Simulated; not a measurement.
# Counting the atoms in a cell of Li

Li (space group Fm3̄m, No. 225), with a = 4.321 Å. Cell and atoms were relaxed with PBEsol.

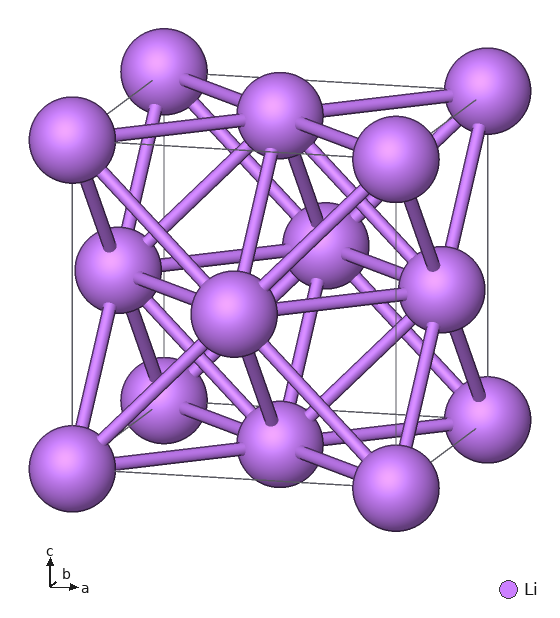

An atom on a face belongs half to this cell, one on an edge a quarter and one at a corner an eighth, since the neighbouring cells share it. That gives:

```
element        place  drawn  share of each  atoms
     Li  at a corner      8            1/8      1
     Li    on a face      6            1/2      3
```

So the cell holds 4 Li.

Its volume is 80.69 Å³ and the atoms in it weigh 27.76 u, so the density is 27.76 × 1.6605 / 80.69 = 0.57 g/cm³.

This is not the usual form of Li, which has the space group Im3̄m.

Measured cost: 1.7 s on 4 threads of Arm Neoverse V1, shared host (cell relaxation, PBEsol, Li, 1 atom, k-mesh 16×16×16, cutoff 420 eV).
